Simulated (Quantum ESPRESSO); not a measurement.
# CuCl: infrared lines

Nantokite (CuCl, space group F4̄3m, No. 216); a = 5.207 Å. Zone-centre modes computed with LDA in Quantum ESPRESSO (a plane-wave cutoff of 1252 eV and 10 × 10 × 10 k-points), at the computed lattice constants. Each line is drawn with a width of 10 cm⁻¹, chosen for the plot; the lines are those of transverse modes, and the longitudinal ones of polar modes lie higher.

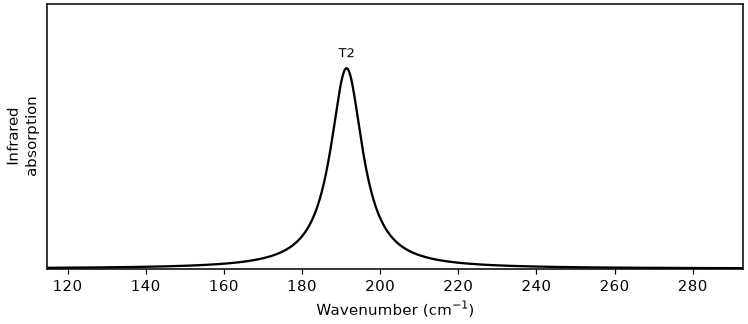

With two atoms in the primitive cell there are 3 optical modes. The two transverse ones lie at 191.4 cm⁻¹; the longitudinal one is lifted by its electric field.

Wall times in the study that this comes from, which may hold more runs than are used here (LDA, CuCl, 2 atoms, k-mesh 10×10×10, cutoff 92 Ry), on shared hosts:

| program | run | hardware | wall time |
| --- | --- | --- | --- |
| Quantum ESPRESSO's pw.x | SCF | 4 MPI ranks of Intel Xeon at 2.70GHz | 21 s |
| Quantum ESPRESSO's ph.x | phonons by linear response | 4 MPI ranks of Intel Xeon at 2.70GHz | 9.1 min |
| Quantum ESPRESSO's dynmat.x | zone-centre modes, IR and Raman | 1 thread of Intel Xeon at 2.70GHz | 0.68 s |

Each time is that of one step. Some steps read the files of earlier runs, which need not all be listed here.

[This study's Quantum ESPRESSO runs used version 7.5.]
